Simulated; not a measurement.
# Real and imaginary parts of ε for SnO₂

Cassiterite (SnO₂), space group P4₂/mnm (No. 136), with a = 4.738 Å and c = 3.187 Å. The response was computed with LDA, for independent particles, on a mesh of 6 × 6 × 8 k-points with the bands interpolated in between, with Gaussian lines of 0.17 eV full width.

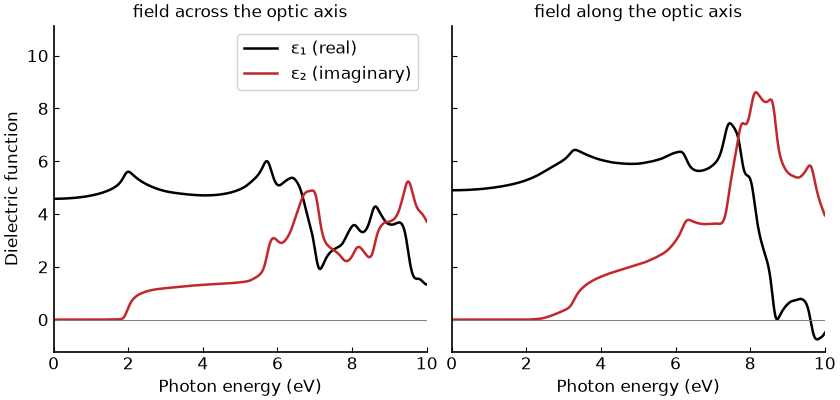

The curve of ε₁ starts from ε∞ = 4.58 with the field across the optic axis, which gives a refractive index of 2.14 for light well below the gap. ε₂ is largest at 9.5 eV, where it reaches 5.24, with further clear peaks at 6.9 and 8.2 eV. This ε₁ stays positive throughout the range shown. With the field along the optic axis, ε₁ starts from 4.90 (an index of 2.21). ε₂ is largest at 8.2 eV, where it reaches 8.61. ε₁ turns negative at 9.6 eV. The smallest vertical gap is 1.14 eV, yet ε₂ stays very small up to about 1.9 eV: the transitions in between are weak.

Excitons are missing, so measured absorption is stronger near its onset. Local fields are left out too. LDA as a rule gives too small a gap, so direct absorption probably starts at a higher energy in the real crystal. Spin–orbit coupling, sizeable for Sn, isn't included.

Measured cost: 52 s on 4 threads of Intel Xeon at 2.50GHz (Skylake/Cascade Lake), shared host (SCF, optical response and bands, LDA, SnO2, 6 atoms, k-mesh 5×5×7, cutoff 420 eV, dense mesh 6×6×8).
